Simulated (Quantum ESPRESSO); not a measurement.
# RbMnF₃: moments and energy under compression and expansion

RbMnF₃, cubic, space group Pm3̄m (No. 221), a = 4.232 Å. Three magnetic states were followed over a range of volumes, computed with PBE+U in Quantum ESPRESSO (a plane-wave cutoff of 544 eV and 6 × 6 × 6 k-points), with U = 4 eV on Mn d; the cell was scaled and nothing relaxed.

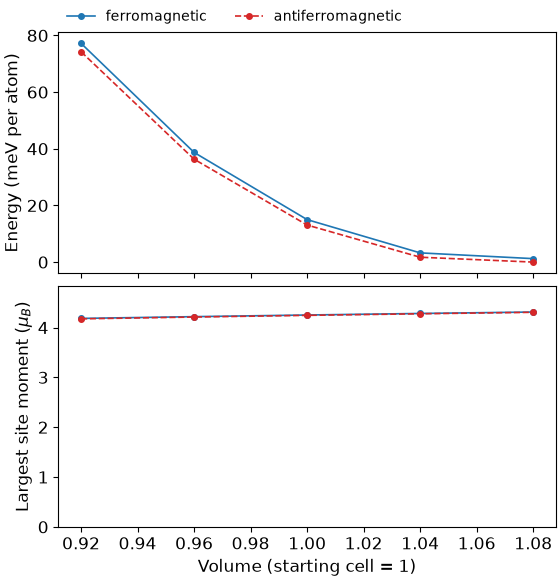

In the antiferromagnetic state all 8 magnetic neighbours at 7.33 Å are antiparallel. Of the states tried, the antiferromagnetic one is lowest at every volume. In the antiferromagnetic state the largest moment grows from 4.18 to 4.31 μB as the cell expands from 0.92 to 1.08. A run without spin lies far above, by 973 meV per atom in the starting cell, and isn't drawn. The measured Néel temperature is about 83.5 K (arXiv:2110.13026); whether that order has the same pattern isn't checked here. The cell is a computed one from the Materials Project, not a measured one.

Wall times in the study that this comes from, which may hold more runs than are used here (Quantum ESPRESSO's pw.x, SCF, RbMnF3, cutoff 544.2 eV), all on 2 MPI ranks of AMD EPYC 9R45 (Zen 5), shared host:

| level | atoms | k-mesh | runs | wall time |
| --- | --- | --- | --- | --- |
| PBE+U, spin-polarised | 5 | 6×6×6 | 5 | 15 to 18 s each |
| PBE+U, spin-polarised | 10 | 6×6×3 | 5 | 67 to 82 s each |
| PBE+U | 5 | 6×6×6 | 5 | 8.6 to 11 s each |

[This study's Quantum ESPRESSO runs used version 7.5.]
